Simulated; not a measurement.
## Geometry relaxation, with input and output: Si (part 1 of 2)

Si (Fd-3m, 2 atoms in the cell), computed with DFT PBEsol, scalar-relativistic, plane waves, PAW, no spin polarisation.

The structure derives from an entry of the Crystallography Open Database. It belongs to a series of runs on one base structure; here: relaxed at 18 GPa.

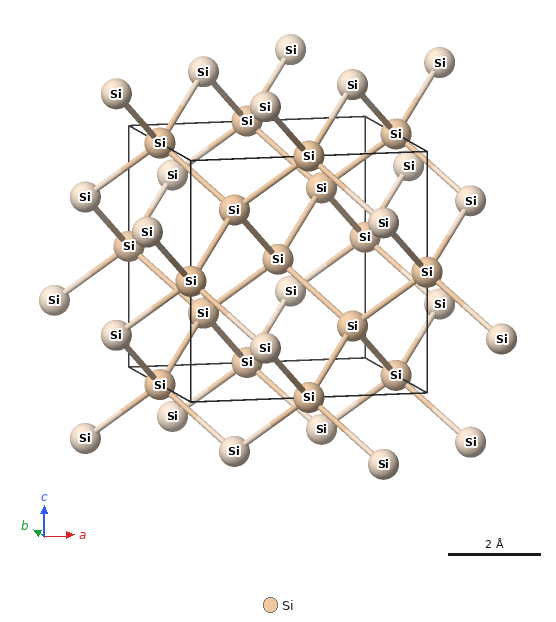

Figure 1. The input geometry (ball-and-stick view of the cell 4 times as large as that of the calculation, set on its symmetry axes, seen slightly off an axis; neighbours outside the cell are drawn fainter). Near neighbours in the crystal (not all of them lie inside the picture): Si has 4 Si at 2.30 Å.

The input
```yaml
crystal:
  lattice:
    - [0.0, 2.6586320657, 2.6586320657]
    - [2.6586320657, 0.0, 2.6586320657]
    - [2.6586320657, 2.6586320657, 0.0]
  atoms:
    - { symbol: Si, position: [0.5, 0.5, 0.5] }
    - { symbol: Si, position: [0.75, 0.75, 0.75] }
basis:
  ecutwfc: 420
kpoints:
  mp_grid: { grid: [12, 12, 12] }
hamiltonian:
  xc: pbesol
scf:
  occupations: { method: fixed }
output:
  forces: true
  stress: true
  eigenvalues: true
  write_density: true
  write_potential: true
  elf: true
  volumetric_format: npy
relax:
  adjacent_minimum: "off"
  f_tol: 0.001
  max_steps: 60
  cell: { stress_tol: 0.02, p_target: 18.0 }
```

Run on 1 thread of Intel Xeon (Granite Rapids), 32 GiB of memory available, shared host.

Launch command:
```bash
dft run input.yaml --threads 1 --pin off --max-ram 3072MiB --backend cpu --events-out ev --progress --plain --runs-dir out
```

The program's output
```
Engine: dft, x86_64-unknown-linux-gnu
Pseudopotentials: kind: paw
Pseudopotential: Si, paw, valence charge 4, recommended cutoff 420 eV (normal), Si.paw
Functional definition: PBEsol
  exchange = pbesol_x
  correlation = pbesol_c
Crystal: 2 atoms, lattice volume = 37.584 Å³
Basis set: ecut = 420 eV, 725 PW (Γ), exchange–correlation on 54×54×54 points (8 copies of the dense FFT grid, shifted against one another)
Bands: 8, of which v1, the nominal top of the filled ones, is band 4 counted from 1 (3 counted from 0)
Symmetry: 48 space group operations
Space group: Fd-3m (ITA 227), of the structure as read, at distance tolerance 3.3e-5 Å
k-points: 72 of 1728
Non-local potential: Si, projectors of the file, l = 0: 2, l = 1: 2, l = 2: 2
PAW form: soft (Blöchl's): semilocal exchange-correlation on the pseudo side does not see the compensation charge
PAW frozen core: Si, regenerated for the run's functional, and the local potential with it (the file was generated under x = pbe(κ = 0.804, μ = 0.2195149727645171), c = pbe(β = 0.06672455060314922))
PAW one-centre angular grid: Si, 110 points (default); XC on 64 Gauss nodes
Initial density: superposition of atomic densities (neutral atoms: chi_scale 0, normalization atom), corrected by the library's trained network
Initial wavefunctions: pseudopotential atomic-orbital guess
Functional: x = pbesol(κ = 0.804, μ = 0.12345679012345678), c = pbesol(β = 0.046)
SCF iter   1: F=—  HF=-1242.932934 eV  |F-HF|=—  |Δ(HF+E_count)|=         —  Δρ=2.22e-3  dr2=1.63e-3  ethr=1.77e-3  ⟨swp⟩=4.2  Hψ=4145  notcnv=0  defer=126
preconditioner: auto → none  [insulator: Δε(μ)=0.330 eV  Ē_g=9.725 eV  n_scr=8 (ndim 8)  ℏωp=17.1 eV  f_vac=0.000  ε∞_Penn≈4.1]
SCF iter   2: F=—  HF=-1242.932974 eV  |F-HF|=—  |Δ(HF+E_count)|=   3.93e-5  Δρ=8.91e-4  dr2=2.07e-4  ethr=2.04e-5  ⟨swp⟩=2.1  Hψ=1316  notcnv=0  defer=133
SCF iter   3: F=—  HF=-1242.932994 eV  |F-HF|=—  |Δ(HF+E_count)|=   2.03e-5  Δρ=1.55e-4  dr2=4.85e-6  ethr=2.59e-6  ⟨swp⟩=1.6  Hψ=714  notcnv=0  defer=126
SCF iter   4: F=—  HF=-1242.932995 eV  |F-HF|=—  |Δ(HF+E_count)|=   7.20e-7  Δρ=1.22e-5  dr2=3.72e-8  ethr=6.07e-8  ⟨swp⟩=1.9  Hψ=811  notcnv=0  defer=52
iter 5 did not close the SCF: its close was put off for the readings that it lacked (scf_convergence_deferred on its scf_iter line)
SCF iter   5: F=-1242.932995 eV  HF=-1242.932995 eV  |F-HF|=1.35e-10  |Δ(HF+E_count)|=   6.98e-9  Δρ=3.60e-6  dr2=2.56e-9  ethr=4.64e-10  ⟨swp⟩=1.7  Hψ=737  notcnv=0  defer=52
SCF iter   6: F=-1242.932995 eV  HF=-1242.932995 eV  |F-HF|=3.64e-12  |Δ(HF+E_count)|=  2.97e-10  Δρ=1.86e-7  dr2=8.95e-12  ethr=3.20e-11  ⟨swp⟩=7.3  Hψ=4395  notcnv=0
SCF 1 converged in 6 iterations: F = -1242.932995 eV  dr2 = 8.95e-12
  greatest PAW one-centre occupation: 0.642 electrons in one spin orbital (limit 2), on the Si atom at site 1 (counted from 0), in its partial waves of l = 0
relax step   1: F+E_penalty+E_count = -1242.93299457 eV  Δ(F+E_penalty+E_count) = +0.000e0 eV  max|allowed force component| = 4.048e-18 eV/Å  Δτ_max = 0.0000 Å  P = +6.983 GPa  Ω = 37.584 Å³  (6 SCF iters, dr2 threshold 1.00e-7 eV, accepted)
Crystal: 2 atoms, lattice volume = 34.849 Å³
Basis set: ecut = 420 eV, 701 PW (Γ), exchange–correlation on 54×54×54 points (8 copies of the dense FFT grid, shifted against one another)
Initial density: handed on by an earlier stage of this run
Initial wavefunctions: those handed on with the density
iter 1 solved again at ethr=1.43e-4 eV; its pass at ethr=3.10e-3 eV (dr2=1.14e-2 eV) is discarded
SCF iter   1: F=—  HF=-1242.733384 eV  |F-HF|=—  |Δ(HF+E_count)|=         —  Δρ=5.02e-3  dr2=1.18e-2  ethr=1.43e-4  ⟨swp⟩=1.0  Hψ=4506  notcnv=0  defer=96
preconditioner: auto → none  [insulator: Δε(μ)=0.239 eV  Ē_g=10.105 eV  n_scr=8 (ndim 8)  ℏωp=17.8 eV  f_vac=0.000  ε∞_Penn≈4.1]
SCF iter   2: F=—  HF=-1242.729049 eV  |F-HF|=—  |Δ(HF+E_count)|=   4.34e-3  Δρ=1.79e-3  dr2=1.34e-3  ethr=1.43e-4  ⟨swp⟩=2.1  Hψ=779  notcnv=0  defer=122
SCF iter   3: F=—  HF=-1242.728568 eV  |F-HF|=—  |Δ(HF+E_count)|=   4.82e-4  Δρ=2.18e-4  dr2=1.10e-5  ethr=1.68e-5  ⟨swp⟩=3.0  Hψ=1016  notcnv=0  defer=136
SCF iter   4: F=—  HF=-1242.728573 eV  |F-HF|=—  |Δ(HF+E_count)|=   5.10e-6  Δρ=1.01e-5  dr2=4.65e-8  ethr=2.50e-9  ⟨swp⟩=9.6  Hψ=5232  notcnv=0
SCF iter   5: F=-1242.728573 eV  HF=-1242.728573 eV  |F-HF|=5.16e-10  |Δ(HF+E_count)|=   1.26e-8  Δρ=1.60e-6  dr2=4.33e-10  ethr=5.82e-10  ⟨swp⟩=5.5  Hψ=2931  notcnv=0
SCF 2 converged in 5 iterations: F = -1242.728573 eV  dr2 = 4.33e-10
  greatest PAW one-centre occupation: 0.651 electrons in one spin orbital (limit 2), on the Si atom at site 1 (counted from 0), in its partial waves of l = 0
relax step   2: F+E_penalty+E_count = -1242.72857280 eV  Δ(F+E_penalty+E_count) = +2.044e-1 eV  max|allowed force component| = 3.701e-17 eV/Å  Δτ_max = 0.0000 Å  P = +17.667 GPa  Ω = 34.849 Å³  energy of the carried Pulay correction = +5.860e-4 eV  (5 SCF iters, dr2 threshold 2.00e-7 eV, accepted)
Crystal: 2 atoms, lattice volume = 34.771 Å³
Basis set: ecut = 420 eV, 645 PW (Γ), exchange–correlation on 54×54×54 points (8 copies of the dense FFT grid, shifted against one another)
iter 1 solved again at ethr=1.39e-7 eV; its pass at ethr=3.10e-3 eV (dr2=1.11e-5 eV) is discarded
SCF iter   1: F=—  HF=-1242.719798 eV  |F-HF|=—  |Δ(HF+E_count)|=         —  Δρ=1.54e-4  dr2=1.13e-5  ethr=1.39e-7  ⟨swp⟩=1.3  Hψ=4089  notcnv=0  defer=3
preconditioner: auto → none  [insulator: Δε(μ)=0.182 eV  Ē_g=10.096 eV  n_scr=8 (ndim 8)  ℏωp=17.8 eV  f_vac=0.000  ε∞_Penn≈4.1]
SCF iter   2: F=—  HF=-1242.719797 eV  |F-HF|=—  |Δ(HF+E_count)|=   4.37e-7  Δρ=5.64e-5  dr2=1.34e-6  ethr=1.39e-7  ⟨swp⟩=1.4  Hψ=674  notcnv=0  defer=2
SCF iter   3: F=-1242.719797 eV  HF=-1242.719797 eV  |F-HF|=7.17e-10  |Δ(HF+E_count)|=   4.39e-7  Δρ=7.08e-6  dr2=1.14e-8  ethr=2.50e-9  ⟨swp⟩=10.5  Hψ=4948  notcnv=0
SCF 3 converged in 3 iterations: F = -1242.719797 eV  dr2 = 1.14e-8
relax step   3: F+E_penalty+E_count = -1242.71979681 eV  Δ(F+E_penalty+E_count) = +8.776e-3 eV  max|allowed force component| = 7.401e-17 eV/Å  Δτ_max = 0.0000 Å  P = +18.035 GPa  Ω = 34.771 Å³  energy of the carried Pulay correction = +6.036e-4 eV  (3 SCF iters, dr2 threshold 2.00e-7 eV, accepted)
Crystal: 2 atoms, lattice volume = 34.778 Å³
iter 1 solved again at ethr=1.32e-9 eV; its pass at ethr=3.10e-3 eV (dr2=1.06e-7 eV) is discarded
SCF iter   1: F=—  HF=-1242.720625 eV  |F-HF|=—  |Δ(HF+E_count)|=         —  Δρ=1.56e-5  dr2=1.08e-7  ethr=1.32e-9  ⟨swp⟩=1.2  Hψ=4079  notcnv=0
preconditioner: auto → none  [insulator: Δε(μ)=0.180 eV  Ē_g=10.094 eV  n_scr=8 (ndim 8)  ℏωp=17.8 eV  f_vac=0.000  ε∞_Penn≈4.1]
SCF iter   2: F=—  HF=-1242.720628 eV  |F-HF|=—  |Δ(HF+E_count)|=   3.47e-6  Δρ=5.25e-6  dr2=1.08e-8  ethr=1.32e-9  ⟨swp⟩=1.9  Hψ=799  notcnv=0
SCF iter   3: F=-1242.720628 eV  HF=-1242.720628 eV  |F-HF|=2.50e-12  |Δ(HF+E_count)|=   4.24e-9  Δρ=2.56e-7  dr2=1.80e-11  ethr=3.74e-11  ⟨swp⟩=7.3  Hψ=3049  notcnv=0
SCF 4 converged in 3 iterations: F = -1242.720628 eV  dr2 = 1.80e-11
relax step   4: F+E_penalty+E_count = -1242.72062818 eV  Δ(F+E_penalty+E_count) = -8.314e-4 eV  max|allowed force component| = 5.551e-17 eV/Å  Δτ_max = 0.0000 Å  P = +18.000 GPa  Ω = 34.778 Å³  energy of the carried Pulay correction = +6.019e-4 eV  (3 SCF iters, dr2 threshold 2.99e-9 eV, accepted)
Basis set: ecut = 420 eV, 645 PW (Γ), exchange–correlation on 50×50×50 points (8 copies of the dense FFT grid, shifted against one another)
Initial wavefunctions: pseudopotential atomic-orbital guess (no wavefunctions were taken with the density)
iter 1 solved again at ethr=7.60e-8 eV; its pass at ethr=3.10e-3 eV (dr2=6.08e-6 eV) is discarded
SCF iter   1: F=—  HF=-1242.720271 eV  |F-HF|=—  |Δ(HF+E_count)|=         —  Δρ=4.55e-5  dr2=5.57e-8  ethr=7.60e-8  ⟨swp⟩=2.9  Hψ=5801  notcnv=0  defer=135
SCF iter   2: F=—  HF=-1242.720263 eV  |F-HF|=—  |Δ(HF+E_count)|=   7.58e-6  Δρ=2.28e-5  dr2=1.41e-8  ethr=6.96e-10  ⟨swp⟩=2.0  Hψ=815  notcnv=0  defer=119
SCF iter   3: F=—  HF=-1242.720263 eV  |F-HF|=—  |Δ(HF+E_count)|=   1.24e-7  Δρ=3.17e-7  dr2=2.76e-11  ethr=1.76e-10  ⟨swp⟩=2.8  Hψ=898  notcnv=0  defer=119
SCF iter   4: F=—  HF=-1242.720263 eV  |F-HF|=—  |Δ(HF+E_count)|=  2.96e-12  Δρ=1.36e-7  dr2=3.52e-12  ethr=1.00e-12  ⟨swp⟩=7.9  Hψ=3863  notcnv=0
SCF iter   5: F=-1242.720263 eV  HF=-1242.720263 eV  |F-HF|=4.55e-13  |Δ(HF+E_count)|=  5.00e-12  Δρ=1.16e-8  dr2=9.07e-15  ethr=1.00e-12  ⟨swp⟩=5.0  Hψ=1919  notcnv=0
SCF 5 converged in 5 iterations: F = -1242.720263 eV  dr2 = 9.07e-15
relax step   5: F+E_penalty+E_count = -1242.72026320 eV  Δ(F+E_penalty+E_count) = +3.650e-4 eV  max|allowed force component| = 2.826e-17 eV/Å  Δτ_max = 0.0000 Å  P = +17.974 GPa  Ω = 34.778 Å³  stress off target by 2.63e-2 GPa  SCF on the basis re-selected at this cell (its energy is not comparable with the rows above)  (5 SCF iters)
basis re-selected at this cell: Δ(F+E_penalty+E_count) = +3.650e-4 eV, ΔP = -0.026 GPa vs the last step (what re-selecting the basis moved, of the pressure what is left beyond the Pulay correction that the steps carried, after the strain that the cell walked since its last selection, with what the two solves' SCF thresholds leave and, on support functions, any second-order correction that the steps lacked; it is no measure of the basis error at this ecutwfc). The dense FFT grid was sized anew with the basis: this SCF ran on 25×25×25 points, the steps before it on 27×27×27, so part of this shift can come from that change (see relax.cell in the input reference). This SCF's stress stands 2.63e-2 GPa from its target on what of the cell is left free (relax.cell.stress_tol is 2.00e-2 GPa) and its largest allowed force component is 2.83e-17 eV/Å (relax.f_tol is 1.00e-3 eV/Å): not within both, so this SCF does not close the relaxation
Crystal: 2 atoms, lattice volume = 34.772 Å³
iter 1 solved again at ethr=7.40e-10 eV; its pass at ethr=3.10e-3 eV (dr2=5.92e-8 eV) is discarded
SCF iter   1: F=—  HF=-1242.719643 eV  |F-HF|=—  |Δ(HF+E_count)|=         —  Δρ=1.14e-5  dr2=6.04e-8  ethr=7.40e-10  ⟨swp⟩=1.3  Hψ=4084  notcnv=0
preconditioner: auto → none  [insulator: Δε(μ)=0.180 eV  Ē_g=10.095 eV  n_scr=8 (ndim 8)  ℏωp=17.8 eV  f_vac=0.000  ε∞_Penn≈4.1]
SCF iter   2: F=—  HF=-1242.719635 eV  |F-HF|=—  |Δ(HF+E_count)|=   7.88e-6  Δρ=3.78e-6  dr2=6.07e-9  ethr=7.40e-10  ⟨swp⟩=2.0  Hψ=864  notcnv=0
SCF iter   3: F=-1242.719635 eV  HF=-1242.719635 eV  |F-HF|=2.05e-12  |Δ(HF+E_count)|=   2.13e-9  Δρ=5.37e-7  dr2=7.23e-11  ethr=2.16e-11  ⟨swp⟩=6.8  Hψ=2623  notcnv=0
SCF 6 converged in 3 iterations: F = -1242.719635 eV  dr2 = 7.23e-11
relax step   6: F+E_penalty+E_count = -1242.71963547 eV  Δ(F+E_penalty+E_count) = +6.277e-4 eV  max|allowed force component| = 6.014e-17 eV/Å  Δτ_max = 0.0000 Å  P = +18.000 GPa  Ω = 34.772 Å³  energy of the carried Pulay correction = +1.241e-6 eV  (3 SCF iters, dr2 threshold 1.73e-9 eV, accepted)
iter 1 solved again at ethr=7.46e-8 eV; its pass at ethr=3.10e-3 eV (dr2=5.97e-6 eV) is discarded
SCF iter   1: F=—  HF=-1242.719643 eV  |F-HF|=—  |Δ(HF+E_count)|=         —  Δρ=7.44e-7  dr2=1.22e-10  ethr=7.46e-8  ⟨swp⟩=2.9  Hψ=5801  notcnv=0  defer=135
eigensolver tolerance schedule: the retry pair's looser diagonalisation over-reported the residual by 48821.56 of it (diagonalisation noise at an unbounded share of the residual, at the tolerance the schedule requests for it); recorded, not acted on — ethr = c·dr2/N_el stays at c = 1.0e-1
SCF iter   2: F=—  HF=-1242.719634 eV  |F-HF|=—  |Δ(HF+E_count)|=   8.72e-6  Δρ=3.48e-7  dr2=2.49e-11  ethr=1.53e-12  ⟨swp⟩=3.3  Hψ=1140  notcnv=0  defer=119
SCF iter   3: F=—  HF=-1242.719634 eV  |F-HF|=—  |Δ(HF+E_count)|=  1.82e-12  Δρ=1.46e-7  dr2=3.97e-12  ethr=1.00e-12  ⟨swp⟩=1.0  Hψ=576  notcnv=0  defer=119
SCF iter   4: F=-1242.719634 eV  HF=-1242.719634 eV  |F-HF|=4.55e-13  |Δ(HF+E_count)|=  9.09e-13  Δρ=1.88e-8  dr2=1.20e-13  ethr=1.00e-12  ⟨swp⟩=7.8  Hψ=3683  notcnv=0
SCF 7 converged in 4 iterations: F = -1242.719634 eV  dr2 = 1.20e-13
relax step   7: F+E_penalty+E_count = -1242.71963399 eV  Δ(F+E_penalty+E_count) = +1.475e-6 eV  max|allowed force component| = 6.115e-17 eV/Å  Δτ_max = 0.0000 Å  P = +18.000 GPa  Ω = 34.772 Å³  stress off target by 5.41e-5 GPa  SCF on the basis re-selected at this cell (its energy is not comparable with the rows above)  (4 SCF iters)
```

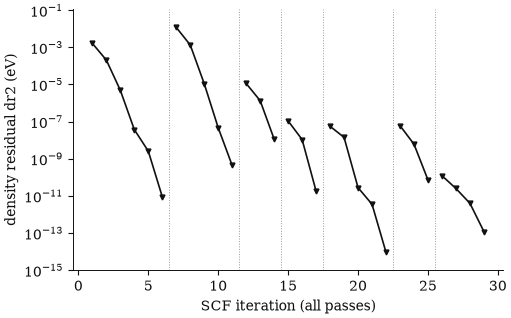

Figure 2. Convergence of the self-consistent field: density residual dr2 against the SCF iteration. The dotted lines part the SCF passes of the relaxation: geometry steps, rejected trials and re-solves on a re-selected basis. The 7 passes take 3 to 6 iterations each, 29 in all.

Time and hardware: the PBEsol cell relaxation behind this (2 atoms in its input) needed 5.9 s (wall time) on one thread of Intel Xeon 6975P-C (Granite Rapids). The machine was shared, so the time is rough. The program was a development build.
